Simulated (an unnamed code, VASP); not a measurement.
# AlH3O3 (Bayerite) in two plane-wave programs, part 2 of 2

One calculation is typed for both programs; each brings its own data sets and cutoff. How far apart do they land?

VASP 6.6.1 and the unnamed code.

So far. Step 2 (unnamed code: single point, LDA): The run ends at a pressure of 24.71 GPa, with forces up to 22 eV/Å.

## 3. VASP: single point, LDA

Level of this step: LDA; plane waves and PAW (Al, O, H) (VASP).

The same cell, functional (in two slightly different forms), mesh and smearing now go to VASP, with its own data sets and cutoff.

Lines of VASP's logs that name or quote its potential files are left out.

INCAR

```
SYSTEM = AlH3O3
PREC = Accurate
ENCUT = 520
EDIFF = 1E-07
NELM = 100
ISMEAR = 0
SIGMA = 0.01
LREAL = Auto
ALGO = Fast
GGA = CA
LORBIT = 11
LWAVE = .FALSE.
LCHARG = .FALSE.
NCORE = 8
```

POSCAR

```
AlH3O3
1.0
    4.7130000000      0.0000000000      0.0000000000
    0.0000000000      8.6710000000      0.0000000000
   -0.0238540247      0.0000000000      5.0619437952
Al O H
4 12 12
Direct
    0.9850000000      0.6670000000      0.0270000000
    0.0150000000      0.1670000000      0.4730000000
    0.0150000000      0.3330000000      0.9730000000
    0.9850000000      0.8330000000      0.5270000000
    0.2290000000      0.8080000000      0.8440000000
    0.7710000000      0.3080000000      0.6560000000
    0.7710000000      0.1920000000      0.1560000000
    0.2290000000      0.6920000000      0.3440000000
    0.7770000000      0.6760000000      0.7040000000
    0.2230000000      0.1760000000      0.7960000000
    0.2230000000      0.3240000000      0.2960000000
    0.7770000000      0.8240000000      0.2040000000
    0.2150000000      0.4890000000      0.8650000000
    0.7850000000      0.9890000000      0.6350000000
    0.7850000000      0.5110000000      0.1350000000
    0.2150000000      0.0110000000      0.3650000000
    0.3900000000      0.8100000000      0.8200000000
    0.6100000000      0.3100000000      0.6800000000
    0.6100000000      0.1900000000      0.1800000000
    0.3900000000      0.6900000000      0.3200000000
    0.7300000000      0.9000000000      0.2900000000
    0.2700000000      0.4000000000      0.2100000000
    0.2700000000      0.1000000000      0.7100000000
    0.7300000000      0.6000000000      0.7900000000
    0.7700000000      0.0200000000      0.8200000000
    0.2300000000      0.5200000000      0.6800000000
    0.2300000000      0.9800000000      0.1800000000
    0.7700000000      0.4800000000      0.3200000000
```

KPOINTS

```
Automatic mesh
0
Gamma
4 3 4
0 0 0
```

PAW data sets: Al, O and H (PBE family, release 64).

Run with:

```sh
> mpirun -np 8 vasp_std
```

Numbers of over 12 decimals in the logs are rounded to 6 here.

Log:

```text
[banner, memory and clock lines left out]
running    8 mpi-ranks, on    1 nodes
 distrk:  each k-point on    8 cores,    1 groups
 distr:  one band on    8 cores,    1 groups

 POSCAR found type information on POSCAR AlO H
 POSCAR found :  3 types and      28 ions
|                                                                             |
|           W    W    AA    RRRRR   N    N  II  N    N   GGGG   !!!           |
|           W    W   A  A   R    R  NN   N  II  NN   N  G    G  !!!           |
|           W    W  A    A  R    R  N N  N  II  N N  N  G       !!!           |
|           W WW W  AAAAAA  RRRRR   N  N N  II  N  N N  G  GGG   !            |
|           WW  WW  A    A  R   R   N   NN  II  N   NN  G    G                |
|           W    W  A    A  R    R  N    N  II  N    N   GGGG   !!!           |
|                                                                             |
|     For optimal performance we recommend to set                             |
|       NCORE = 2 up to number-of-cores-per-socket                            |
|     NCORE specifies how many cores store one orbital (NPAR=cpu/NCORE).      |
|     This setting can greatly improve the performance of VASP for DFT.       |
|     The default, NCORE=1 might be grossly inefficient on modern             |
|     multi-core architectures or massively parallel machines. Do your        |
|     Unfortunately you need to use the default for GW and RPA                |
|     calculations (for HF NCORE is supported but not extensively tested      |
|     yet).                                                                   |
|                                                                             |

|                                                                             |
|               ----> ADVICE to this user running VASP <----                  |
|                                                                             |
|     You enforced a specific xc type in the INCAR file but a different       |
|     [... a line on the potential file left out ...]
|     I HOPE YOU KNOW WHAT YOU ARE DOING!                                     |
|                                                                             |

 LDA part: xc-table for (Slater(with rela. corr.)+CA(PZ))
 , standard interpolation
 POSCAR, INCAR and KPOINTS ok, starting setup
 FFT: planning ... GRIDC
 FFT: planning ... GRID_SOFT
 FFT: planning ... GRID
 WAVECAR not read
 entering main loop
       N       E                     dE             d eps       ncg     rms          rms(c)
DAV:   1     0.537480912127E+03    0.53748E+03   -0.51491E+04  2520   0.143E+03
DAV:   2    -0.143887443741E+03   -0.68137E+03   -0.66304E+03  3097   0.326E+02
DAV:   3    -0.181945181952E+03   -0.38058E+02   -0.37900E+02  3072   0.828E+01
DAV:   4    -0.182365891241E+03   -0.42071E+00   -0.41998E+00  3048   0.952E+00
DAV:   5    -0.182372331420E+03   -0.64402E-02   -0.64377E-02  3016   0.115E+00    0.281E+01
RMM:   6    -0.160308536558E+03    0.22064E+02   -0.72401E+01  2634   0.313E+01    0.871E+00
RMM:   7    -0.160063274980E+03    0.24526E+00   -0.80882E+00  3050   0.973E+00    0.579E+00
RMM:   8    -0.159773512169E+03    0.28976E+00   -0.11677E+00  3057   0.533E+00    0.100E+00
RMM:   9    -0.159757031408E+03    0.16481E-01   -0.15652E-01  3114   0.147E+00    0.448E-01
RMM:  10    -0.159761587105E+03   -0.45557E-02   -0.98555E-02  3096   0.111E+00    0.372E-01
RMM:  11    -0.159759189226E+03    0.23979E-02   -0.15698E-02  3059   0.486E-01    0.367E-02
RMM:  12    -0.159759591520E+03   -0.40229E-03   -0.34487E-03  3104   0.258E-01    0.688E-02
RMM:  13    -0.159759610519E+03   -0.19000E-04   -0.57336E-04  3260   0.811E-02    0.617E-02
RMM:  14    -0.159759600101E+03    0.10419E-04   -0.60595E-05  3141   0.277E-02    0.597E-02
RMM:  15    -0.159759572156E+03    0.27945E-04   -0.64769E-04  3123   0.117E-01    0.308E-02
RMM:  16    -0.159759530075E+03    0.42081E-04   -0.18596E-04  3066   0.628E-02    0.831E-03
RMM:  17    -0.159759530543E+03   -0.46800E-06   -0.16347E-05  3117   0.182E-02    0.398E-03
RMM:  18    -0.159759532743E+03   -0.22006E-05   -0.17920E-05  3048   0.189E-02    0.409E-03
RMM:  19    -0.159759531277E+03    0.14658E-05   -0.18059E-06  3008   0.579E-03    0.214E-03
RMM:  20    -0.159759530921E+03    0.35622E-06   -0.79569E-07  2829   0.430E-03    0.939E-04
RMM:  21    -0.159759531227E+03   -0.30630E-06   -0.31170E-07  2296   0.247E-03    0.145E-03
RMM:  22    -0.159759530967E+03    0.26030E-06   -0.17322E-07  2051   0.190E-03    0.285E-04
RMM:  23    -0.159759530967E+03    0.12278E-09   -0.16721E-08  1989   0.595E-04
   1 F= -.15975953E+03 E0= -.15975953E+03  d E =-.973539E-49
```

Hardware: 8 MPI ranks of AMD EPYC 7R43 (Zen 3), shared host.

From OUTCAR (step 3):

```text
ion  position               nearest neighbor table
   1  0.985  0.667  0.027-  15 1.74  24 1.79   9 1.90  12 1.90   5 1.92   8 1.98  13 2.06   4 2.91
                             4 2.91   3 2.91
   2  0.015  0.167  0.473-  16 1.74  23 1.79  10 1.90  11 1.90   6 1.92   7 1.98  14 2.06   3 2.91
                             3 2.91   4 2.91
   3  0.015  0.333  0.973-  13 1.74  22 1.79  11 1.90  10 1.90   7 1.92   6 1.98  15 2.06   2 2.91
                             2 2.91   1 2.91
   4  0.985  0.833  0.527-  14 1.74  21 1.79  12 1.90   9 1.90   8 1.92   5 1.98  16 2.06   1 2.91
                             1 2.91   2 2.91
   5  0.229  0.808  0.844-  17 0.77   1 1.92   4 1.98
   6  0.771  0.308  0.656-  18 0.77   2 1.92   3 1.98
   7  0.771  0.192  0.156-  19 0.77   3 1.92   2 1.98
   8  0.229  0.692  0.344-  20 0.77   4 1.92   1 1.98
   9  0.777  0.676  0.704-  24 0.82   1 1.90   4 1.90
  10  0.223  0.176  0.796-  23 0.82   2 1.90   3 1.90
  11  0.223  0.324  0.296-  22 0.82   3 1.90   2 1.90
  12  0.777  0.824  0.204-  21 0.82   4 1.90   1 1.90
  13  0.215  0.489  0.865-  26 0.98   3 1.74   1 2.06
  14  0.785  0.989  0.635-  25 0.98   4 1.74   2 2.06
  15  0.785  0.511  0.135-  28 0.98   1 1.74   3 2.06
  16  0.215  0.011  0.365-  27 0.98   2 1.74   4 2.06
  17  0.390  0.810  0.820-   5 0.77
  18  0.610  0.310  0.680-   6 0.77
  19  0.610  0.190  0.180-   7 0.77
  20  0.390  0.690  0.320-   8 0.77
  21  0.730  0.900  0.290-  12 0.82   4 1.79
  22  0.270  0.400  0.210-  11 0.82   3 1.79
  23  0.270  0.100  0.710-  10 0.82   2 1.79
  24  0.730  0.600  0.790-   9 0.82   1 1.79
  25  0.770  0.020  0.820-  14 0.98
  26  0.230  0.520  0.680-  13 0.98
  27  0.230  0.980  0.180-  16 0.98
  28  0.770  0.480  0.320-  15 0.98

  LATTYP: Found a simple monoclinic cell.
 ALAT       =     4.7130000000
 B/A-ratio  =     1.8398047952
 C/A-ratio  =     1.0740504986
 COS(beta)  =    -0.0047123715

 Subroutine GETGRP returns: Found  4 space group operations
 (whereof  2 operations were pure point group operations)

The static configuration has the point symmetry S_2 .
 The point group associated with its full space group is C_2h.

 Found     20 irreducible k-points:

   k-points           NKPTS =     20   k-points in BZ     NKDIM =     20   number of bands    NBANDS=     63

   dimension x,y,z NGX =    36 NGY =   64 NGZ =   40
   dimension x,y,z NGXF=    72 NGYF=  128 NGZF=   80

   ENCUT  =  520.0 eV  38.22 Ry    6.18 a.u.   8.76 16.12  9.41*2*pi/ulx,y,z

   NELECT =      96.0000    total number of electrons

 k-points in reciprocal lattice and weights: Automatic mesh
   0.00000000  0.00000000  0.00000000       0.021
   0.25000000  0.00000000  0.00000000       0.042
   0.50000000  0.00000000  0.00000000       0.021
   0.00000000  0.33333333  0.00000000       0.042
   0.25000000  0.33333333  0.00000000       0.083
   0.50000000  0.33333333  0.00000000       0.042
   0.00000000  0.00000000  0.25000000       0.042
   0.25000000  0.00000000  0.25000000       0.042
   0.50000000  0.00000000  0.25000000       0.042
[...]
0.25000000  0.33333333  0.50000000       0.083
   0.50000000  0.33333333  0.50000000       0.042

 average (electrostatic) potential at core
       1 -75.9848       2 -75.9848       3 -75.9848       4 -75.9848       5 -72.1311
       6 -72.1311       7 -72.1311       8 -72.1311       9 -72.3568      10 -72.3568
      11 -72.3568      12 -72.3568      13 -72.2134      14 -72.2134      15 -72.2134
      16 -72.2134      17 -41.1366      18 -41.1366      19 -41.1366      20 -41.1366
      21 -40.1433      22 -40.1433      23 -40.1433      24 -40.1433      25 -35.6622
      26 -35.6622      27 -35.6622      28 -35.6622

 E-fermi :   1.0727

 k-point     1 :       0.0000    0.0000    0.0000
  band No.  band energies     occupation
    ...
     44       0.5557      2.00000
     45       0.6268      2.00000
     46       0.8174      2.00000
     47       0.8906      2.00000
     48       0.9708      2.00000
     49       6.3864      0.00000
     50       8.4257      0.00000
     51       9.4955      0.00000
     52       9.8135      0.00000
     53      10.5828      0.00000
    ...

 k-point     2 :       0.2500    0.0000    0.0000
  band No.  band energies     occupation
    ...
     44       0.4450      2.00000
     45       0.6580      2.00000
     46       0.7411      2.00000
     47       0.9008      2.00000
     48       0.9045      2.00000
     49       7.0431      0.00000
     50       8.6699      0.00000
     51       9.1901      0.00000
     52      10.0170      0.00000
     53      10.1433      0.00000
    ...

 k-point     3 :       0.5000    0.0000    0.0000
  band No.  band energies     occupation
    ...
     44       0.5828      2.00000
     45       0.7228      2.00000
     46       0.8021      2.00000
     47       0.8081      2.00000
     48       0.8099      2.00000
     49       8.0761      0.00000
     50       8.4972      0.00000
     51       9.1472      0.00000
     52       9.7378      0.00000
     53      10.4212      0.00000
    ...

  Total       74.2831823     26.6888694      7.1005595      0.0000000      0.0000000    -13.1997358
  in kB      575.3301560    206.7077760     54.9944935      0.0000000      0.0000000   -102.2331816
  external PRESSURE =     279.0108085 kB  Pullay stress =       0.0000000 kB

  energy-cutoff  :      520.00
  volume of cell :      206.86
      direct lattice vectors                 reciprocal lattice vectors
     4.713000000  0.000000000  0.000000000     0.212179079  0.000000000  0.000999878
     0.000000000  8.671000000  0.000000000     0.000000000  0.115326952  0.000000000
    -0.023854025  0.000000000  5.061943795     0.000000000  0.000000000  0.197552569

 POSITION                                       TOTAL-FORCE (eV/Angst)
 -----------------------------------------------------------------------------------
      4.64166      5.78356      0.13667         3.137814      2.529824      0.803002
      0.05941      1.44806      2.39430        -3.137814      2.529824     -0.803002
      0.04749      2.88744      4.92527        -3.137814     -2.529824     -0.803002
      4.62973      7.22294      2.66764         3.137814     -2.529824      0.803002
      1.05914      7.00617      4.27228       -23.958368      0.050769      3.072529
      3.61807      2.67067      3.32064        23.958368      0.050769     -3.072529
      3.63000      1.66483      0.78966        23.958368     -0.050769     -3.072529
      1.07107      6.00033      1.74131       -23.958368     -0.050769      3.072529
      3.64521      5.86160      3.56361         4.309330     11.600605     -6.247385
      1.03201      1.52610      4.02931        -4.309330     11.600605      6.247385
      1.04394      2.80940      1.49834        -4.309330    -11.600605      6.247385
      3.65713      7.14490      1.03264         4.309330    -11.600605     -6.247385
      0.99266      4.24012      4.37858         0.215886      1.455551      0.201085
      3.68456      8.57562      3.21433        -0.215886      1.455551     -0.201085
      3.69648      4.43088      0.68336        -0.215886     -1.455551     -0.201085
      1.00459      0.09538      1.84761         0.215886     -1.455551      0.201085
      1.81851      7.02351      4.15079        22.805644      0.136165     -3.421335
      2.85871      2.68801      3.44212       -22.805644      0.136165      3.421335
      2.87064      1.64749      0.91115       -22.805644     -0.136165      3.421335
      1.83044      5.98299      1.61982        22.805644     -0.136165     -3.421335
      3.43357      7.80390      1.46796        -5.461432     11.847386      5.442708
      1.26750      3.46840      1.06301         5.461432     11.847386     -5.442708
      1.25557      0.86710      3.59398         5.461432    -11.847386     -5.442708
      3.42165      5.20260      3.99894        -5.461432    -11.847386      5.442708
      3.60945      0.17342      4.15079        -0.200024     -0.035366      0.463577
      1.06777      4.50892      3.44212         0.200024     -0.035366     -0.463577
      1.07970      8.49758      0.91115         0.200024      0.035366     -0.463577
      3.62138      4.16208      1.61982        -0.200024      0.035366      0.463577
 -----------------------------------------------------------------------------------
    total drift:                                0.000000      0.000000      0.000000

  FREE ENERGIE OF THE ION-ELECTRON SYSTEM (eV)
  ---------------------------------------------------
  free  energy   TOTEN  =      -159.7595309669 eV

  energy  without entropy=     -159.7595309669  energy(sigma->0) =     -159.75953097

 total charge
# of ion       s       p       d       tot
------------------------------------------
    1        0.303   0.399   0.000   0.702
    2        0.303   0.399   0.000   0.702
    3        0.303   0.399   0.000   0.702
    4        0.303   0.399   0.000   0.702
    5        1.561   3.799   0.000   5.361
    6        1.561   3.799   0.000   5.361
    7        1.561   3.799   0.000   5.361
    8        1.561   3.799   0.000   5.361
    9        1.554   3.765   0.000   5.319
   10        1.554   3.765   0.000   5.319
   11        1.554   3.765   0.000   5.319
   12        1.554   3.765   0.000   5.319
   13        1.539   3.658   0.000   5.197
   14        1.539   3.658   0.000   5.197
   15        1.539   3.658   0.000   5.197
   16        1.539   3.658   0.000   5.197
   17        0.887   0.425   0.000   1.312
   18        0.887   0.425   0.000   1.312
   19        0.887   0.425   0.000   1.312
   20        0.887   0.425   0.000   1.312
   21        0.803   0.333   0.000   1.136
   22        0.803   0.333   0.000   1.136
   23        0.803   0.333   0.000   1.136
   24        0.803   0.333   0.000   1.136
   25        0.583   0.123   0.000   0.706
   26        0.583   0.123   0.000   0.706
   27        0.583   0.123   0.000   0.706
   28        0.583   0.123   0.000   0.706
--------------------------------------------------
tot         28.918  50.012   0.000  78.930

[... 3 further parts left out ...]
```

The run ends at a pressure of 27.90 GPa, with forces up to 24 eV/Å.

## 4. Differences

Known differences besides the PAW data sets themselves: the two LDA forms differ slightly; the cutoff is 420 eV in the unnamed code and 520 eV in VASP (PREC = Accurate, projectors in real space); the unnamed code makes its cores anew for this functional, VASP keeps those of its PBE data sets. Total energies have different zeros and are not compared.

The two programs side by side:

| quantity | unnamed code | VASP | difference |
| --- | --- | --- | --- |
| pressure (GPa) | 24.71 | 27.90 | -3.20 |
| gap on the k mesh (eV) | 5.420 | 5.416 | +0.005 |

Forces on 10 of the 28 atoms, picked by the larger force of the two programs (eV/Å; atoms numbered as in POSCAR):

| atom | unnamed code x, y, z | VASP x, y, z |
| --- | --- | --- |
| O5 | -21.798, 0.116, 2.720 | -23.958, 0.051, 3.073 |
| O6 | 21.798, 0.116, -2.720 | 23.958, 0.051, -3.073 |
| O7 | 21.798, -0.116, -2.720 | 23.958, -0.051, -3.073 |
| O8 | -21.798, -0.116, 2.720 | -23.958, -0.051, 3.073 |
| H17 | 20.575, 0.063, -3.079 | 22.806, 0.136, -3.421 |
| H18 | -20.575, 0.063, 3.079 | -22.806, 0.136, 3.421 |
| H19 | -20.575, -0.063, 3.079 | -22.806, -0.136, 3.421 |
| H20 | 20.575, -0.063, -3.079 | 22.806, -0.136, -3.421 |
| H23 | 5.101, -10.890, -4.840 | 5.461, -11.847, -5.443 |
| H24 | -5.101, -10.890, 4.840 | -5.461, -11.847, 5.443 |

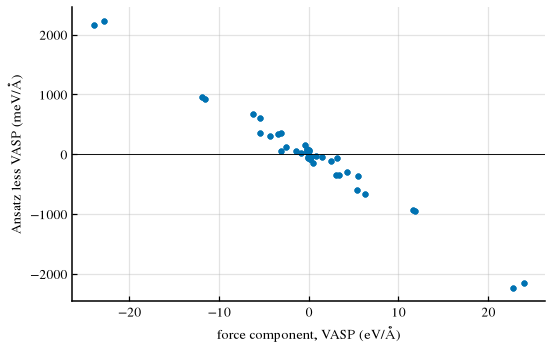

Difference of the force components against their size.

The forces differ by 779 meV/Å r.m.s., which is 9.1 % of the r.m.s. force of 8.53 eV/Å (both taken over all components). The unnamed code's pressure holds a Pulay correction of 1.17 GPa; VASP's holds none.

## 5. Looking for the cause

The difference is large enough to ask for its cause, so further runs change the set-up of one program at a time, as the table lists.

| run | r.m.s. force difference (% of the r.m.s. force) |
| --- | --- |
| as above | 9.1 |
| cores kept as stored, as VASP does, whose cores stay as stored | 9.0 |
| unnamed code's larger PAW set (cutoff 1050 eV) | 7.8 |
| norm-conserving potentials (cutoff 1143 eV) | 12 |

Wall times of the further runs, in the table's order: the unnamed code 3.2 s, the unnamed code 21 s and the unnamed code 15 s, on 8 threads of Arm Neoverse V2, shared host.

## 6. Outcome

```yaml
r_m_s_force_difference_single_point_lda: 9.1 % of the r.m.s. force
difference_in_pressure_single_point_lda: -3.2 GPa
```

What this shows: The difference in pressure is -3.2 GPa (single point, LDA), beyond the 1 GPa picked in this series as the mark of a large difference. Also far apart in the single point, LDA pair: the difference in pressure, -3.2 GPa. For single point, LDA: no further run halves the r.m.s. force difference; only the unnamed code's side was varied. How closely two codes agree says nothing of how well the functional describes the real material.

[Lines on the potential files, build, host, timing and source positions are cut from VASP's logs without a mark.]

[Logs are printed without paths, hosts, clocks, repeated set-up lines and the standing remarks that a program may print on its own settings, such as how far it seeks lower states.]

[Hosts, paths, dates, database ids (printed as entryN), source tags and the programs' standing remarks are cut or masked in the printed files.]
